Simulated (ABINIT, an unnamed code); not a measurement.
B2O3 (Cmc2_1), treated twice.

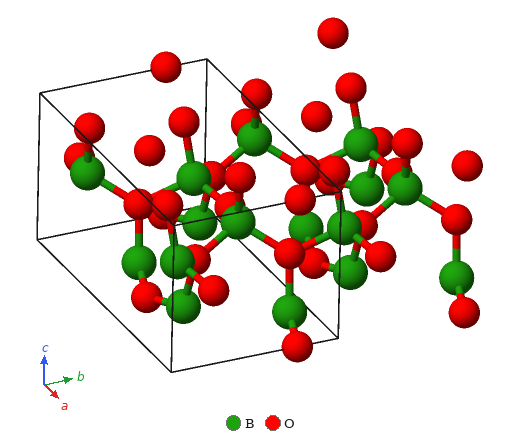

The structure (boron green, oxygen red). Bonds to atoms that aren't drawn are left out. 1×2×1 conventional cells are drawn. Some periodic images of atoms are drawn too.

```
B O
1.0
     3.90865   -2.30922    0.00000
     3.90865    2.30922    0.00000
     0.00000    0.00000    4.13343
B O
4 6
Direct
  0.32445 0.00556 0.43221
  0.67555 0.99444 0.93221
  0.00556 0.32445 0.93221
  0.99444 0.67555 0.43221
  0.24512 0.75488 0.49981
  0.75488 0.24512 0.99981
  0.66052 0.92112 0.58159
  0.33948 0.07888 0.08159
  0.92112 0.66052 0.08159
  0.07888 0.33948 0.58159
```

The cell and positions are those that the Materials Project relaxed with its own functionals (PBE, PBE+U or r2SCAN), kept fixed.

The first (ABINIT, G0W0 on LDA, norm-conserving files, 3×3×2 mesh, 73 bands, screening to 114.3 eV, Godby-Needs plasmon pole) moved the gap on the mesh from 8.48 eV to 11.30 eV.

Question: What gap does the second give (ABINIT, G0W0 on LDA, norm-conserving files, 3×3×2 mesh, 145 bands, screening to 176.9 eV, Godby-Needs plasmon pole)?

11.26 eV, that is −0.05 eV from the first. More bands and a higher cutoff deepen the correlation part, unequally for the two edges.

In the G0W0 run levels were corrected at 2 k points alone, so a gap called «on the mesh» is the least over those, and an edge elsewhere would be missed.

The 3×3×2 mesh is coarse for this cell, which bears on the long-range parts of exchange and screening.

Wall times in the study that this comes from, which may hold more runs than are used here (ABINIT, LDA, B2O3, 10 atoms, cutoff 36 Ha), all on 4 MPI ranks of Intel Xeon 6975P-C (Granite Rapids), shared host:

| run | k-mesh | bands | screening cutoff | frequencies | wall time |
| --- | --- | --- | --- | --- | --- |
| SCF | 6×6×6 | – | – | – | 85 s |
| states at fixed density | 3×3×2 | 159 | – | – | 66 s |
| screening | 3×3×2 | 73 | 4.2 Ha | plasmon pole | 43 s |
| G0W0 self-energy | 3×3×2 | 73 | 4.2 Ha | plasmon pole | 5.8 s |
| screening | 3×3×2 | 145 | 6.5 Ha | plasmon pole | 98 s |
| G0W0 self-energy | 3×3×2 | 145 | 6.5 Ha | plasmon pole | 23 s |

Each time is that of one step. Some steps read the files of earlier runs, which need not all be listed here.

[Paths, hosts, dates, memory and timing lines, banners, echoed tables and standing remarks are left out of the program output.]

[Logs are printed without paths, hosts, clocks, repeated set-up lines and the standing remarks that a program may print on its own settings, such as how far it seeks lower states.]

[Runs of the session that timed out or met a known fault of the program may be left out.]

[Hosts, paths, dates, database ids (printed as entryN), source tags and the programs' standing remarks are cut or masked in the printed files.]

[G0W0 gaps are taken among the corrected bands and points alone; a level outside them can change the order at an edge.]

[Where the unnamed code stands beside ABINIT at settings called matched, ABINIT's density can come from a denser mesh and the files from another edition; pairs whose starting gaps differed by over 0.03 eV were left out, so agreement reads better than it is.]
